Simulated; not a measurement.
## Electronic structure of C in real space

```xyz
6
Lattice="2.4551 0.0000 0.0000 -1.2276 2.1262 0.0000 0.0000 0.0000 10.0776" Properties=species:S:1:pos:R:3 pbc="T T T"
C     1.2276    0.7087    1.6796
C     0.0000    1.4175    5.0388
C     0.0000    0.0000    8.3981
C     0.0000    0.0000    1.6795
C     1.2276    0.7087    5.0388
C     0.0000    1.4175    8.3980
```

Space group R-3m; started from the measured structure prototype, which need not be the ambient phase; computed pressure about −4 GPa in this cell.

Level of theory: DFT, LDA, plane waves, PAW.

In a PAW calculation such maps are meaningful between the atoms, not at the nuclei.

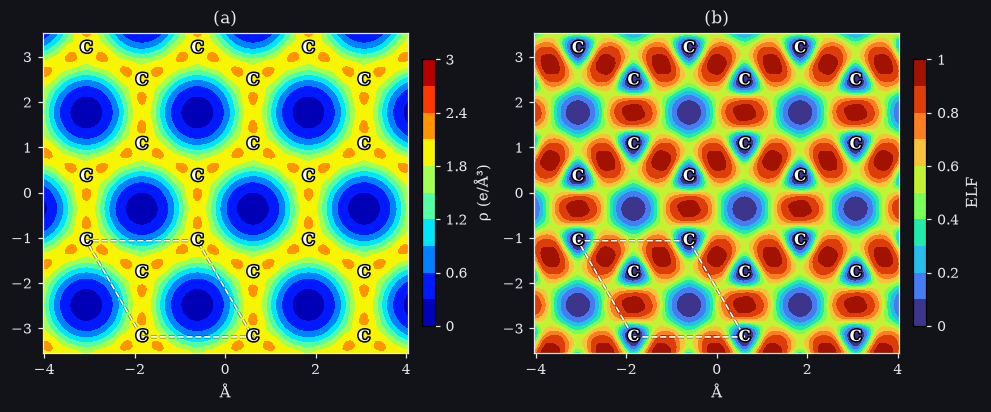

Figure 1. (a) valence charge density (pseudo); (b) electron localisation function on the (001) plane of the conventional cell.

Question: Interpret the plot.

Answer:
- The section cuts through C sites.
- C–C (1.42 Å): the density is about 2 e/Å³ at the midpoint; the ELF peaks at about 0.95 between the atoms: localised, covalent bonding.
- Between the atoms the lowest density in this plane is 0.16 e/Å³.

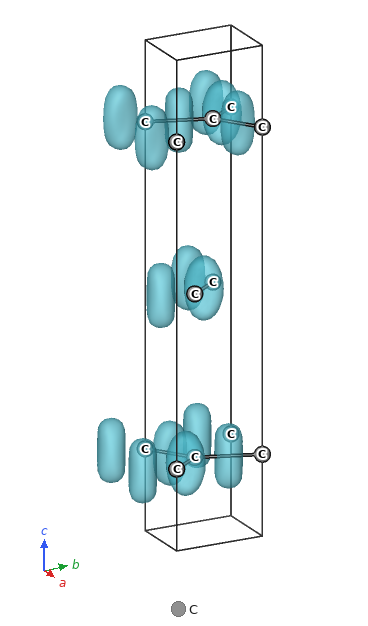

Figure 2. Isosurface of the electron localisation function at 0.8 (cyan), seen slightly off an axis. Only the valence region is drawn (cores and ρ < 0.01 e/Å³ removed). Sticks mark near contacts.

Question: Describe the localisation domains.

Answer: At this value the surface marks out nine regions between bonded C–C atoms (shared pairs), counted in one cell of 6 atoms. Any copies at cell faces, edges or corners count once.

The LDA single point behind this (2 atoms in its input) needed 2.4 s of wall time on one thread (processor not recorded). The command was `dft run input.yaml --threads 1 --pin off --max-ram 2304MiB --backend cpu --events-out ev --progress --plain --runs-dir out`. The program was a development build.
